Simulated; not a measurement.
System: GdCd2Si2, space group I4/mmm.

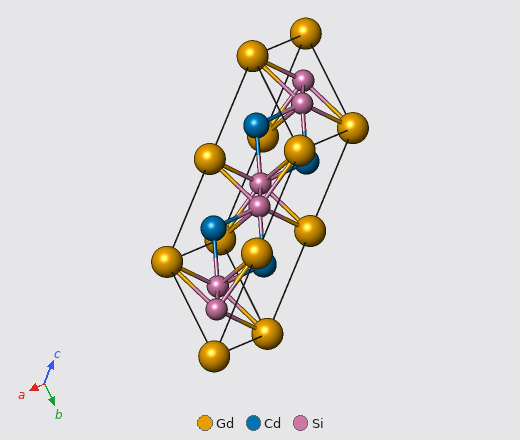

The structure (gadolinium orange, cadmium blue, silicon pink). Bonds to atoms that aren't drawn are left out. Some periodic images of atoms are drawn too.

The structure is tetragonal, space group I4/mmm (No. 139). Conventional cell: a = 4.130 Å, b = 4.130 Å, c = 11.838 Å, α = 90.00°, β = 90.00°, γ = 90.00°. Nearest to Gd lie 8 Si at 3.14 Å. Cd has 4 Si at 2.74 Å and 4 Cd at 2.92 Å nearest. Nearest to Si lie 1 Si at 2.32 Å and 4 Cd at 2.74 Å and 4 Gd at 3.14 Å. Relaxed from a cell built as: invented: EuZn2Ge2 (I4/mmm) with Si for Ge, Gd for Eu, Cd for Zn. Farther neighbours are not listed.

```
Gd Cd Si
1.0
    -2.06522    2.06522    5.91883
     2.06522   -2.06522    5.91883
     4.13044    4.13044  -11.83767
Gd Cd Si
2 4 4
Cartesian
  0.0000 0.0000 0.0000
  2.0652 2.0652 -5.9188
  2.0652 0.0000 2.9594
  4.1304 2.0652 -2.9594
  0.0000 2.0652 2.9594
  2.0652 4.1304 -2.9594
  0.0000 0.0000 7.0785
  2.0652 2.0652 1.1597
  0.0000 0.0000 4.7591
  2.0652 2.0652 -1.1597
```

Computed with an electronic-structure code: PBEsol with U = 7.8 eV on Gd f; plane-wave spin-polarised DFT, collinear, default PAW files, self-consistent single point. Run with cutoff 420 eV, 12×12×6 k-mesh, Fermi-Dirac occupations, smearing width 0.15 eV, search for lower states off, initial order antiferro q=(0,0,1/2) +-, supercell matrix ([1, 0, 0], [0, 1, 0], [0, 0, 2]), start orbitals atoms, starting moments 7 -7 0 0 0 0 0 0 0 0 μB. Functional: PBEsol with U = 7.8 eV on Gd f. This is not the lowest state: the start «antiferro q=(0,1/2,0) +−» had converged 0.76 meV an atom lower before its run was cut in a later stage, so the results are those of an excited state. The program's own search for lower states was off in the run that this rests on. The 4f shell is half filled, so it carries no orbital moment to first order.

Question: Give the site moment at this level of theory.

By Hund's rule a half-filled 4f shell holds seven parallel spins, so Gd carries about 7 μB. Opposed moments of equal size cancel, so the cell has no net moment. Symmetry leaves 3 kinds of site among the 10 atoms, and equivalent atoms carry values of equal size. Of the site moment by atom, the largest in size is 7.12 μB, on Gd1.

Site moment by atom:

```csv
atom,site moment (μB)
Gd1,7.12
Gd2,-7.12
Cd3,0.00
Cd4,0.00
Cd5,0.00
Cd6,0.00
Si7,0.00
Si8,0.00
Si9,0.00
Si10,0.00
```

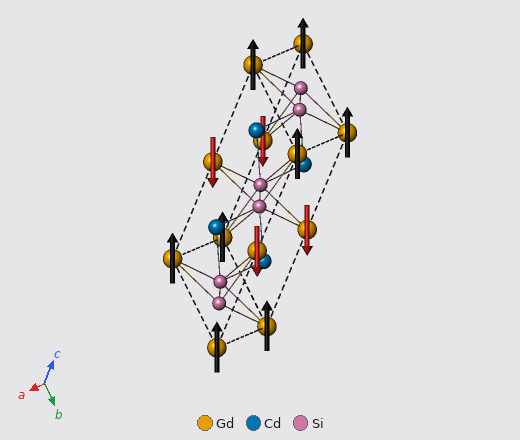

Site moment as arrows, the longest 7.12 μB. Up and down stand for the sign. Arrows give size and sign along the axis of quantisation, drawn up and down the page. The two directions have two colours.

Measured cost: 3 min on 2 threads of Arm Neoverse V2, shared host (SCF, PBEsol+U, spin-polarised, GdCd2Si2, 10 atoms, k-mesh 12×12×6, cutoff 420 eV).

[Logs and program files are shortened in this print: banners, set-up blocks, solver, clock and traceback lines can be left out without a mark of their own.]

[Logs are printed without paths, hosts, clocks, repeated set-up lines and the standing remarks that a program may print on its own settings, such as how far it seeks lower states.]

[Hosts, paths, dates, database ids (printed as entryN), source tags and the programs' standing remarks are cut or masked in the printed files.]

[Where a cell is said to come from a database of computed structures, the database is the Materials Project.]
